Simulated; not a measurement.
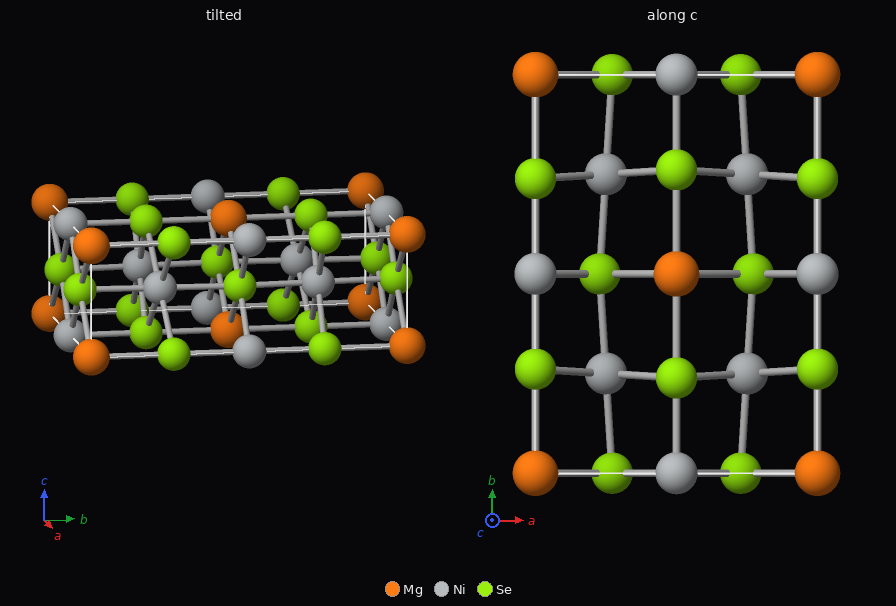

Crystal structure, ball-and-stick style, seen slightly off an axis and along the c axis. One conventional unit cell is framed, with atoms on its boundary repeated. Cell: a = 7.25 Å, b = 10.24 Å, c = 3.62 Å, α = 90.00°, β = 90.00°, γ = 90.00°.

Provenance: a structure type filled with these elements by a generator (whether the compound takes this form wasn't checked). Earlier steps of the study, as a rule a relaxation of our own, may have changed the cell and positions, so they can lie some per cent off the listed ones. It was run through an electronic-structure code as a DFT input.

### In words:

Formula: MgNi₃Se₄. The lattice is base-centred orthorhombic and the space group Cmmm (No. 65). Counting shared atoms by their share gives 2 Mg, 6 Ni, 8 Se, or 16 atoms. Each Mg is bonded to six Se in an octahedral arrangement at about 2.7 Å. Each Ni has six Se in an octahedral arrangement at about 2.4 to 2.6 Å. Se takes two kinds of site: 4i with five Ni and one Mg in a distorted octahedral arrangement (about 2.4 to 2.6 Å to Ni, 2.7 Å to Mg); 4h with four Ni and two Mg in a distorted octahedral arrangement (about 2.5 to 2.6 Å to Ni, 2.7 Å to Mg). The bonds build a three-dimensional framework.

Setup: unnamed code, DFT PBE, scalar-relativistic, plane waves, PAW; a kinetic-energy cutoff of 420 eV, k-points about 0.18 Å⁻¹ apart, Gaussian smearing of 0.1 eV, no spin polarisation (a spin-restricted run, not always the ground state).

### Does it come out as a metal, or with a gap?

A metal: bands cross the Fermi level.

### What are the atomic charges by Bader's partition?

Mg +1.59 e; Ni +0.40 to +0.46 e; Se -0.79 to -0.62 e.

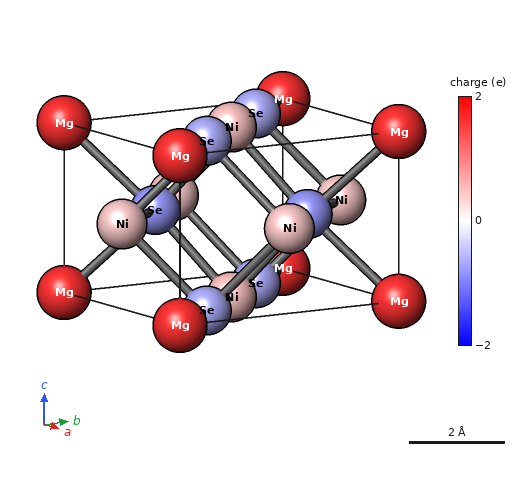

The atoms coloured by those charges. The run's cell of 8 atoms is drawn, so axes and origin can differ from the first picture.

### Is the structure in equilibrium?

Yes. The largest force is 0.01 eV/Å. The pressure is 0.0 GPa, close to zero.

Time and hardware: the PBE single point behind this (8 atoms in its input) took 5.7 min on one thread of AMD EPYC (Zen 3), with a peak memory of 1.3 GiB. Launch command: `dft run input.yaml --threads 1 --pin off --max-ram 2560MiB --backend cpu --events-out ev --progress --plain --runs-dir out`. The host was shared, and the program was a development build.
